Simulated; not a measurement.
## Run report: CaAs₂F₁₂, field-gradient calculation

CaAs₂F₁₂ (15 atoms in the cell), computed with DFT, r2SCAN, plane-wave PAW, default files, scalar-relativistic, frozen cores, no spin polarisation.

The structure derives from a Materials Project entry. It belongs to a series of runs on one base structure; here: functional r2SCAN. Figures and captions count atoms from 1; the log counts them from 0 in places.

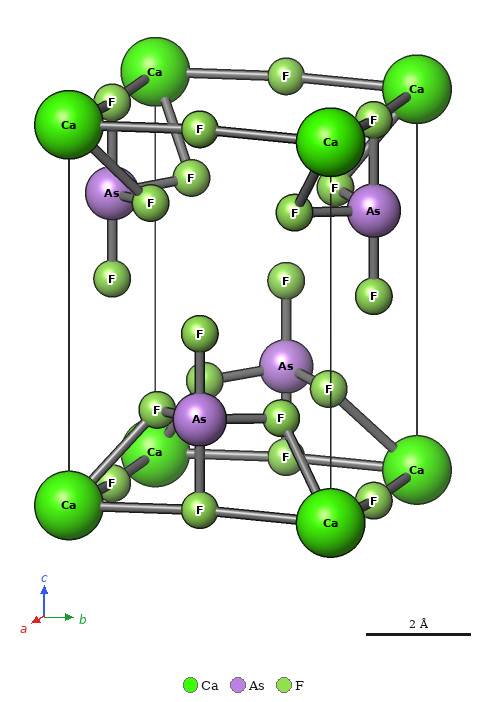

Fig. 1: The structure as given in the input (ball-and-stick view of the cell of the calculation, seen slightly off an axis).

Key numbers

| quantity | value |
| --- | --- |
| outcome | converged |
| space group (tolerance 0.01 Å) | P-4m2 (115) |
| electrons treated | 124 |
| free energy | −21273.0652 eV |
| Fermi energy | 2.440 eV |
| gap on the k-point mesh | 6.28 eV |
| pressure | −0.58 GPa |
| field gradient V_zz (10²¹ V/m²) | Ca −0.71, As 2.00, As 2.00, F 19.02, F 19.02, F 19.02, F 19.02, F 22.46 (the first 8 of 15 sites) |
| largest force (length of the vector), held atoms and coordinates included | 0.302 eV/Å |
| hardware | 1 thread of Intel Xeon (Sapphire Rapids), 64 GiB of memory available, shared host |
| wall time | 27 s |
| peak memory | 0.86 GiB |

Input file
```yaml
crystal:
  lattice:
    - [5.33800965, 0.0, 0.0]
    - [0.0, 5.33800965, 0.0]
    - [0.0, 0.0, 7.53196625]
  atoms:
    - { symbol: Ca, position: [0.0, 0.0, 0.0] }
    - { symbol: As, position: [0.0, 0.5, 0.24905198] }
    - { symbol: As, position: [0.5, 0.0, 0.75094802] }
    - { symbol: F, position: [0.26323313, 0.22490547, 0.76817381] }
    - { symbol: F, position: [0.73676687, 0.77509453, 0.76817381] }
    - { symbol: F, position: [0.22490547, 0.73676687, 0.23182619] }
    - { symbol: F, position: [0.77509453, 0.26323313, 0.23182619] }
    - { symbol: F, position: [0.0, 0.5, 0.47393306] }
    - { symbol: F, position: [0.5, 0.0, 0.52606694] }
    - { symbol: F, position: [0.0, 0.5, 0.01091693] }
    - { symbol: F, position: [0.5, 0.0, 0.98908307] }
    - { symbol: F, position: [0.22490547, 0.26323313, 0.23182619] }
    - { symbol: F, position: [0.77509453, 0.73676687, 0.23182619] }
    - { symbol: F, position: [0.26323313, 0.77509453, 0.76817381] }
    - { symbol: F, position: [0.73676687, 0.22490547, 0.76817381] }
kpoints:
  mp_grid: { grid: [4, 4, 3] }
scf:
  occupations: { method: fermi_dirac, width: 0.02 }
hamiltonian:
  xc: r2scan
  pseudopotentials: { kind: paw, frozen_core: stored }
output:
  forces: true
  stress: true
  populations: true
  efg: { quadrupole_moments_barn: { Ca: -0.0408, As: 0.311 } }
```

Run as:
```bash
dft run input.yaml --threads 1 --pin off --max-ram 3072MiB --backend cpu --events-out ev --progress --plain --runs-dir out
```

The program's output
```
Engine: dft, x86_64-unknown-linux-gnu
Pseudopotentials: kind: paw
Pseudopotential: Ca, paw, valence charge 10, recommended cutoff 500 eV (meta_gga), Ca.paw
Pseudopotential: As, paw, valence charge 15, recommended cutoff 500 eV (meta_gga), As.paw
Pseudopotential: F, paw, valence charge 7, recommended cutoff 500 eV (meta_gga), F.paw
Functional definition: r2SCAN
  parameter k0 = 0.174
  parameter k1 = 0.065
  parameter a1 = 4.9479
  exchange = r2scan_x(k0 = k0, k1 = k1, a1 = a1)
  correlation = r2scan_c
Crystal: 15 atoms, lattice volume = 214.618 Å³
Basis set: ecut = 500 eV, 5463 PW (Γ), exchange–correlation on 160×160×240 points (64 copies of the dense FFT grid, shifted against one another)
Bands: 77, of which v1, the nominal top of the filled ones, is band 62 counted from 1 (61 counted from 0)
Symmetry: 8 space group operations
Space group: P-4m2 (ITA 115), of the structure as read, at distance tolerance 6.0e-5 Å
k-points: 12 of 48 (time reversal used)
Non-local potential: Ca, projectors of the file, l = 0: 3, l = 1: 2, l = 2: 2
Non-local potential: As, projectors of the file, l = 0: 2, l = 1: 2, l = 2: 3, l = 3: 1
Non-local potential: F, projectors of the file, l = 0: 2, l = 1: 2, l = 2: 1
PAW form: soft (Blöchl's): semilocal exchange-correlation on the pseudo side does not see the compensation charge
PAW frozen core: Ca, as the file was generated: the input asks for it (`frozen_core: stored`)
PAW frozen core: As, as the file was generated: the input asks for it (`frozen_core: stored`)
PAW frozen core: F, as the file was generated: the input asks for it (`frozen_core: stored`)
PAW one-centre angular grid: Ca, 302 points (default); XC on 160 Gauss nodes
PAW one-centre angular grid: As, 590 points (default); XC on 160 Gauss nodes
PAW one-centre angular grid: F, 302 points (default); XC on 160 Gauss nodes
Initial density: superposition of atomic densities (neutral atoms: chi_scale 0, normalization atom), corrected by the library's trained network
Initial wavefunctions: pseudopotential atomic-orbital guess
Functional: x = r2scan, c = r2scan; τ floored in thin density (d = 2e-4 eV/Å³)
SCF iter   1: F=—  HF=-21272.870663 eV  |F-HF|=—  |Δ(HF+E_count)|=         —  Δρ=9.66e-3  dr2=1.92e-1  dr2_τ=6.30e-1  ethr=1.77e-3  ⟨swp⟩=7.8  Hψ=4110  notcnv=0  defer=12
preconditioner: auto → Resta (q_TF=auto, 2.490 Å⁻¹)  ε∞=2.8  [insulator: Δε(μ)=6.382 eV  Ē_g=19.123 eV  σ=0.020 eV  W_gap=1.00  n_scr=48 (ndim 8)  ℏωp=25.6 eV  f_vac=0.281  D(μ)=0.00/eV (n_scr^D=0)  ε∞_Penn≈2.8]
SCF iter   2: F=—  HF=-21273.065755 eV  |F-HF|=—  |Δ(HF+E_count)|=   1.95e-1  Δρ=4.35e-3  dr2=2.23e-2  dr2_τ=3.64e-3  ethr=1.55e-4  ⟨swp⟩=3.0  Hψ=2039  notcnv=0  defer=91
SCF iter   3: F=—  HF=-21273.065521 eV  |F-HF|=—  |Δ(HF+E_count)|=   2.34e-4  Δρ=1.59e-3  dr2=3.45e-3  dr2_τ=3.83e-4  ethr=1.80e-5  ⟨swp⟩=3.0  Hψ=1429  notcnv=0  defer=91
SCF iter   4: F=—  HF=-21273.065375 eV  |F-HF|=—  |Δ(HF+E_count)|=   1.46e-4  Δρ=3.94e-4  dr2=1.78e-4  dr2_τ=2.68e-5  ethr=2.79e-6  ⟨swp⟩=2.1  Hψ=1391  notcnv=0  defer=91
SCF iter   5: F=—  HF=-21273.065376 eV  |F-HF|=—  |Δ(HF+E_count)|=   8.56e-7  Δρ=1.20e-4  dr2=2.03e-5  dr2_τ=3.20e-6  ethr=1.44e-7  ⟨swp⟩=2.0  Hψ=1563  notcnv=0  defer=91
SCF iter   6: F=—  HF=-21273.065197 eV  |F-HF|=—  |Δ(HF+E_count)|=   1.78e-4  Δρ=3.22e-5  dr2=2.36e-6  dr2_τ=1.86e-7  ethr=1.64e-8  ⟨swp⟩=2.0  Hψ=1376  notcnv=0  defer=91
SCF iter   7: F=—  HF=-21273.065201 eV  |F-HF|=—  |Δ(HF+E_count)|=   3.35e-6  Δρ=1.48e-5  dr2=4.39e-7  dr2_τ=3.14e-8  ethr=1.90e-9  ⟨swp⟩=2.0  Hψ=1575  notcnv=0  defer=91
SCF iter   8: F=-21273.065202 eV  HF=-21273.065201 eV  |F-HF|=1.55e-7  |Δ(HF+E_count)|=   6.76e-7  Δρ=4.21e-6  dr2=5.18e-8  dr2_τ=2.09e-9  ethr=8.06e-11  ⟨swp⟩=10.2  Hψ=4096  notcnv=0
SCF 1 converged in 8 iterations: F = -21273.065202 eV  dr2 = 5.18e-8
  greatest PAW one-centre occupation: 1.000 electrons in one spin orbital (limit 2), on the As atom at site 2 (counted from 0), in its partial waves of l = 2
```

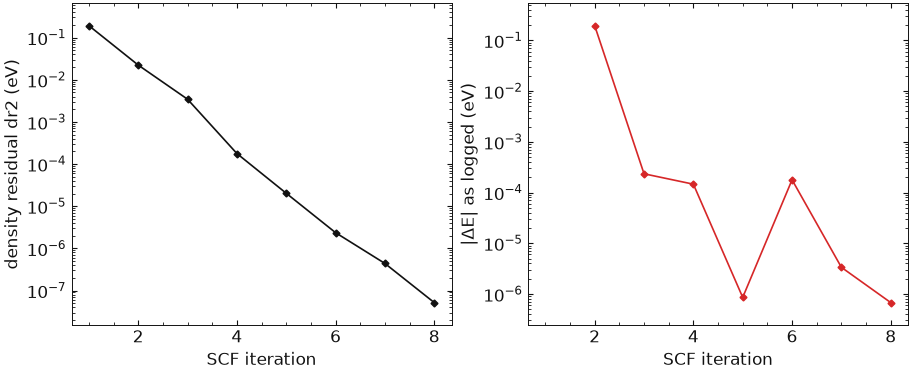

Fig. 2: Convergence of the self-consistent field: density residual dr2 and size of the energy change against the SCF iteration. The residual falls at every step.

```
SCF converged after 8 iterations
Free energy (F): -21273.065202 eV
Harris-Foulkes:  -21273.065201 eV  (|F-HF|=1.55e-7)
Internal energy: -21273.065202 eV  (E = F + TS)
E sigma→0 (E₀):  -21273.065202 eV
Fermi energy:    2.439689 eV
--- Per-component energies (eV) ---
  E_band       = -1684.453013
  E_kinetic    = 2979.971437
  E_local      = -15401.317051  (includes V_loc(G=0)·N_el)
  E_nonlocal   = -390.878529
  E_hartree    = 6619.144800
  E_xc         = -1228.553881
  E_vxc        = -1750.094961  (∫ρ·V_xc dr)
  E_paw        = -7014.919313  (= ΣΔE_a)
  E_vpaw       = -485.408029  (= ΣTr[D̂ρ^β])
  E_aug_tail   = 0.012308  (compensation charges beyond the density's cutoff)
  E_vtau       = 124.975426  (kinetic-family band-sum trace: ∫τ·v_τ [+ j·A + Jᵃ·Aᵃ] dr)
  E_ewald      = -6836.524974
  E_smearing   = -0.000000  (= −TS)
  E_closure    = 0.000000  (closes the sum)
  Σ components = -21273.065202   (vs F -21273.065202, Δ=0.00e0)
--- Forces (eV/Å), atoms counted from 1 ---
  atom   1  Ca     0.00000000     0.00000000     0.00000000
  atom   2  As    -0.00000000     0.00000000     0.09811597
  atom   3  As     0.00000000     0.00000000    -0.09811597
  atom   4  F      0.11446497    -0.10848587    -0.01735027
  atom   5  F     -0.11446497     0.10848587    -0.01735027
  atom   6  F     -0.10848587    -0.11446497     0.01735027
  atom   7  F      0.10848587     0.11446497     0.01735027
  atom   8  F     -0.00000000     0.00000000    -0.30232185
  atom   9  F     -0.00000000     0.00000000     0.30232185
  atom  10  F      0.00000000     0.00000000     0.11912195
  atom  11  F     -0.00000000     0.00000000    -0.11912195
  atom  12  F     -0.10848587     0.11446497     0.01735027
  atom  13  F      0.10848587    -0.11446497     0.01735027
  atom  14  F      0.11446497     0.10848587    -0.01735027
  atom  15  F     -0.11446497    -0.10848587    -0.01735027
  max |Σ_I F_I| component: 1.08e-16 eV/Å
--- Stress (GPa, compression-positive) ---
       -0.500643       0.000000       0.000000
        0.000000      -0.500643       0.000000
       -0.000000       0.000000      -0.752158
  P = ⅓ Tr σ = -0.5845 GPa (-5.845 kbar)
--- PAW observables at the nuclei: V_zz in 10²¹ V/m², potentials from the cell's mean, atoms counted from 1 ---
  atom   1  Ca V_zz =    -0.708870   η = 0.0000   by run symmetry: allowed   C_q = +0.6993 MHz
            electrostatic potential = -2208.326903 V   contact ρ = none
  atom   2  As V_zz =    +2.003685   η = 0.5526   by run symmetry: allowed   C_q = +15.0676 MHz
            electrostatic potential = -4505.402143 V   contact ρ = none
  atom   3  As V_zz =    +2.003685   η = 0.5526   by run symmetry: allowed   C_q = +15.0676 MHz
            electrostatic potential = -4505.402143 V   contact ρ = none
  atom   4  F  V_zz =   +19.020086   η = 0.2106   by run symmetry: allowed
            electrostatic potential = -733.663370 V   contact ρ = none
  atom   5  F  V_zz =   +19.020086   η = 0.2106   by run symmetry: allowed
            electrostatic potential = -733.663370 V   contact ρ = none
  atom   6  F  V_zz =   +19.020086   η = 0.2106   by run symmetry: allowed
            electrostatic potential = -733.663370 V   contact ρ = none
  atom   7  F  V_zz =   +19.020086   η = 0.2106   by run symmetry: allowed
            electrostatic potential = -733.663370 V   contact ρ = none
  atom   8  F  V_zz =   +22.459924   η = 0.0194   by run symmetry: allowed
            electrostatic potential = -733.874248 V   contact ρ = none
  atom   9  F  V_zz =   +22.459924   η = 0.0194   by run symmetry: allowed
            electrostatic potential = -733.874248 V   contact ρ = none
  atom  10  F  V_zz =   +16.316508   η = 0.4302   by run symmetry: allowed
            electrostatic potential = -733.714538 V   contact ρ = none
  atom  11  F  V_zz =   +16.316508   η = 0.4302   by run symmetry: allowed
            electrostatic potential = -733.714538 V   contact ρ = none
  atom  12  F  V_zz =   +19.020086   η = 0.2106   by run symmetry: allowed
            electrostatic potential = -733.663370 V   contact ρ = none
  atom  13  F  V_zz =   +19.020086   η = 0.2106   by run symmetry: allowed
            electrostatic potential = -733.663370 V   contact ρ = none
  atom  14  F  V_zz =   +19.020086   η = 0.2106   by run symmetry: allowed
            electrostatic potential = -733.663370 V   contact ρ = none
  atom  15  F  V_zz =   +19.020086   η = 0.2106   by run symmetry: allowed
            electrostatic potential = -733.663370 V   contact ρ = none
--- Band table (eV; the first three rows and the last of 12) ---
  k-point 0: bands = ["-39.2088", "-36.5667", "-36.5666", "-36.5618", "-36.5617", "-36.3817", "-36.3817", "-36.3725", "-36.3725", "-36.3711", "-36.3711", "-24.3917", "-24.3017", "-22.9399", "-22.9399", "-22.7461", "-22.7461", "-22.7181", "-22.7012", "-22.0410", "-21.9478", "-21.9337", "-21.8537", "-19.2637", "-19.2637", "-19.2188", "-9.3715", "-8.9081", "-5.4404", "-5.4404", "-5.3104", "-5.2625", "-5.2625", "-5.0028", "-3.6903", "-3.5465", "-3.5465", "-3.5004", "-3.0238", "-2.8476", "-2.8476", "-2.4539", "-2.3358", "-2.2695", "-2.0340", "-2.0340", "-2.0319", "-1.8764", "-1.8323", "-1.8323", "-1.6813", "-1.5726", "-1.5433", "-1.5433", "-1.4546", "-1.4546", "-1.2557", "-1.2557", "-0.8520", "-0.8314", "-0.7518", "-0.7518", "5.5728", "6.7285", "8.4856", "8.5276", "8.8335", "9.0571", "9.0571", "9.9737", "11.6497", "12.1159", "12.1159", "12.5864", "12.7012", "12.7012", "13.0760"]
  k-point 1: bands = ["-39.2089", "-36.5666", "-36.5666", "-36.5618", "-36.5617", "-36.3817", "-36.3817", "-36.3725", "-36.3725", "-36.3711", "-36.3711", "-24.3736", "-24.3214", "-22.9395", "-22.9395", "-22.7466", "-22.7466", "-22.7165", "-22.7039", "-22.0108", "-21.9468", "-21.9348", "-21.8819", "-19.2636", "-19.2636", "-19.2181", "-9.2868", "-9.0024", "-5.4114", "-5.4114", "-5.2949", "-5.2949", "-5.2592", "-5.1090", "-3.6738", "-3.5139", "-3.4816", "-3.4816", "-2.9866", "-2.9866", "-2.8320", "-2.3407", "-2.3327", "-2.2694", "-2.1224", "-1.9758", "-1.9758", "-1.8558", "-1.7683", "-1.7683", "-1.7543", "-1.7068", "-1.5792", "-1.5792", "-1.4779", "-1.4779", "-1.1396", "-1.1396", "-0.8553", "-0.8553", "-0.8507", "-0.8327", "5.8641", "6.4854", "8.4884", "8.5311", "8.8396", "9.0621", "9.0621", "10.2295", "10.9400", "12.0996", "12.0996", "12.5765", "12.7249", "12.7249", "13.0311"]
  k-point 2: bands = ["-39.2087", "-36.5667", "-36.5666", "-36.5618", "-36.5617", "-36.3817", "-36.3817", "-36.3725", "-36.3725", "-36.3711", "-36.3711", "-24.3681", "-24.3024", "-22.9858", "-22.9220", "-22.7896", "-22.7120", "-22.7106", "-22.6950", "-21.9944", "-21.9863", "-21.9605", "-21.8664", "-19.2597", "-19.2458", "-19.2135", "-9.2541", "-8.9156", "-5.5092", "-5.4277", "-5.2881", "-5.2196", "-5.1315", "-5.0326", "-3.6352", "-3.4922", "-3.4861", "-3.3941", "-3.0627", "-2.9777", "-2.8474", "-2.5541", "-2.3867", "-2.3023", "-2.1742", "-2.0043", "-1.9745", "-1.9032", "-1.8452", "-1.7857", "-1.7247", "-1.7174", "-1.6040", "-1.5749", "-1.5243", "-1.4438", "-1.2094", "-1.1624", "-0.9467", "-0.9408", "-0.8382", "-0.7910", "5.9141", "6.7432", "8.5190", "8.7703", "8.8538", "9.0597", "9.1470", "10.2342", "11.6164", "11.8004", "12.3224", "12.3966", "12.5259", "12.9053", "13.0912"]
  k-point 11: bands = ["-39.2083", "-36.5668", "-36.5668", "-36.5617", "-36.5617", "-36.3817", "-36.3817", "-36.3725", "-36.3725", "-36.3711", "-36.3710", "-24.3013", "-24.3013", "-23.0083", "-22.9522", "-22.7380", "-22.7380", "-22.7257", "-22.7106", "-22.0769", "-22.0769", "-21.8793", "-21.8793", "-19.2192", "-19.2192", "-19.2014", "-8.9102", "-8.9102", "-5.4122", "-5.2156", "-5.2015", "-5.2015", "-5.1113", "-5.0069", "-3.8775", "-3.4068", "-3.2009", "-3.0011", "-3.0011", "-2.9503", "-2.9503", "-2.8961", "-2.4710", "-2.4012", "-2.4012", "-2.3787", "-1.9775", "-1.9609", "-1.9116", "-1.9116", "-1.8488", "-1.7072", "-1.7072", "-1.6875", "-1.6169", "-1.4699", "-1.3187", "-1.3187", "-1.1609", "-1.0743", "-0.9338", "-0.7851", "6.7646", "6.7646", "8.8824", "8.9094", "9.2554", "9.2554", "9.3035", "11.6801", "11.6809", "12.0132", "12.1721", "12.1796", "12.1796", "13.3124", "13.5250"]
--- Löwdin populations: 15 sites ---
  site symbol       q [e]
     0     Ca      8.2270
     1     As     12.6499
     2     As     12.6499
     3      F      7.4790
     4      F      7.4790
     5      F      7.4790
     6      F      7.4790
     7      F      7.4228
     8      F      7.4228
     9      F      7.5197
    10      F      7.5197
    11      F      7.4790
    12      F      7.4790
    13      F      7.4790
    14      F      7.4790
  spilling = 0.006099 (of n_electrons = 124.000000)
```

File populations.tsv
```
# site	symbol	l	j	q
# orbitals = lowdin
# n_electrons = 124.000000
# spilling = 0.006099
0	Ca	0_3S	-	1.995316
0	Ca	0_4S	-	0.236601
0	Ca	1_3P	-	5.995073
1	As	0_4S	-	0.981644
1	As	1_4P	-	1.669057
1	As	2_3D	-	9.999167
2	As	0_4S	-	0.981644
2	As	1_4P	-	1.669057
2	As	2_3D	-	9.999167
3	F	0_2S	-	1.899077
3	F	1_2P	-	5.579903
4	F	0_2S	-	1.899077
4	F	1_2P	-	5.579903
5	F	0_2S	-	1.899077
5	F	1_2P	-	5.579903
6	F	0_2S	-	1.899077
6	F	1_2P	-	5.579903
7	F	0_2S	-	1.892989
7	F	1_2P	-	5.529850
8	F	0_2S	-	1.892989
8	F	1_2P	-	5.529850
9	F	0_2S	-	1.905625
9	F	1_2P	-	5.614113
10	F	0_2S	-	1.905625
10	F	1_2P	-	5.614113
11	F	0_2S	-	1.899077
11	F	1_2P	-	5.579903
12	F	0_2S	-	1.899077
12	F	1_2P	-	5.579903
13	F	0_2S	-	1.899077
13	F	1_2P	-	5.579903
14	F	0_2S	-	1.899077
14	F	1_2P	-	5.579903
```

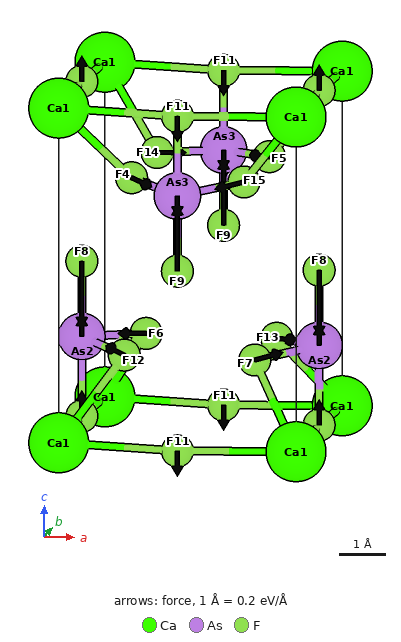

Fig. 3: Forces on the atoms as black arrows (ball-and-stick view of the cell of the calculation, seen slightly off an axis; atoms are numbered from 1 in the order of the input). The largest act on F8, F9 (0.30 eV/Å); F4, F5, F6, F7, F12, F13 and 2 more (0.16 eV/Å); F10, F11 (0.12 eV/Å); As2, As3 (0.10 eV/Å). The geometry is not a stationary point of this energy.
